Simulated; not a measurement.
**BN: density, localisation and related maps**

```
CELL_PARAMETERS angstrom
0.00000 -1.77250 -1.77250
0.00000 1.77250 -1.77250
3.54500 0.00000 0.00000
ATOMIC_POSITIONS crystal
B 0.50000 0.50000 0.49390
B 0.00000 0.00000 0.99390
N 0.50000 0.00000 0.75471
N 0.00000 0.50000 0.25471
```

Space group Imm2; a structure from a database of computed crystals, not necessarily the ambient phase; changed on purpose from its base cell (mode 4 frozen in at -0.022 Å, equal normal strain along x, y and z -0.0167); not relaxed (largest force 1.1 eV/Å); computed pressure about 22 GPa in this cell; PAW files of the earlier set (soft_1).

The calculation used an electronic-structure code, DFT PBEsol, scalar-relativistic, plane waves, PAW.

Core electrons are frozen (PAW), and the valence fields are smoothed inside the atomic spheres.

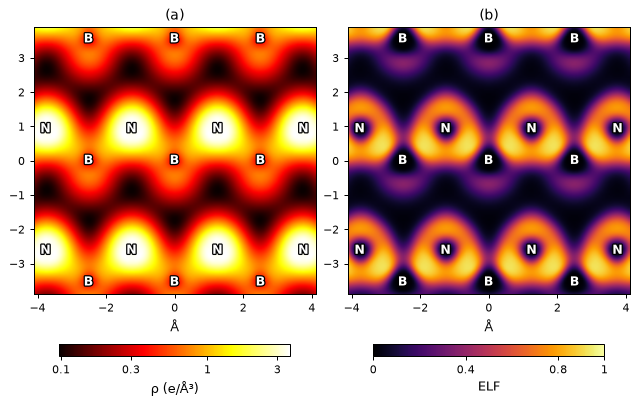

Figure 1. (a) valence charge density (pseudo); (b) ELF on the (100) plane of the conventional cell.

### What do the fields say about this system?

- The plane passes through B and N nuclei.
- B–N (1.56 Å): the density is about 1.4 e/Å³ at the midpoint; the ELF peaks at about 0.90 between the atoms (a shared but strongly polarised pair).
- Between the atoms the lowest density in this plane is 0.1 e/Å³.

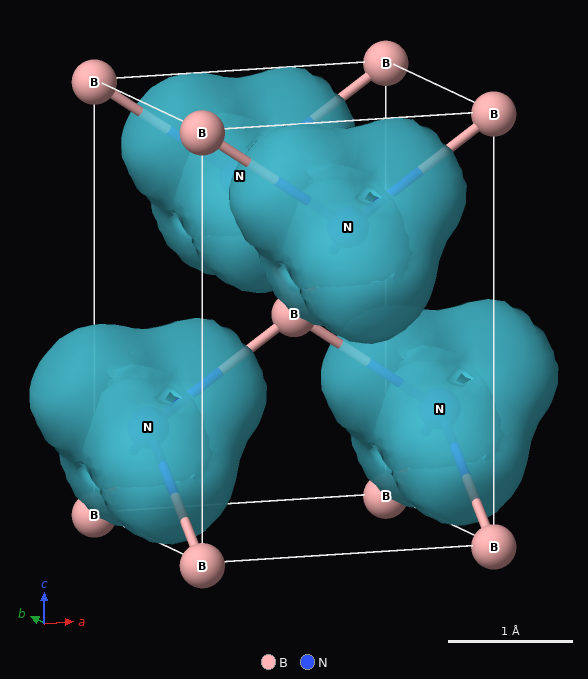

Figure 2. Isosurface of the electron localisation function at 0.7 (cyan), seen slightly off an axis. Only the valence region is drawn (cores and ρ < 0.01 e/Å³ removed). Sticks mark near contacts.

### Describe the localisation domains.

The ELF exceeds this value in two regions on N in which the atom's valence shell and bonds are merged, counted in one cell of 4 atoms. Any copies at cell faces, edges or corners count once. Along the contacts the grid gives the following. B–N (1.51 Å): the ELF peaks at about 0.95 between the atoms; a shared but strongly polarised pair.

### Does the calculation give a band gap?

It is gapped, with a Kohn–Sham gap of 4.0 eV on the k-point mesh, an upper bound to the gap of this method.

Timing: the PBEsol single point behind this (2 atoms in its input) took 9.8 s (wall time) on one thread of Arm Neoverse N1, with a peak memory of 0.31 GiB. The command was `dft run input.yaml --threads 1 --pin off --max-ram 2048MiB --backend cpu --events-out ev --progress --plain --runs-dir out`. The host was shared, and the program was a development build.
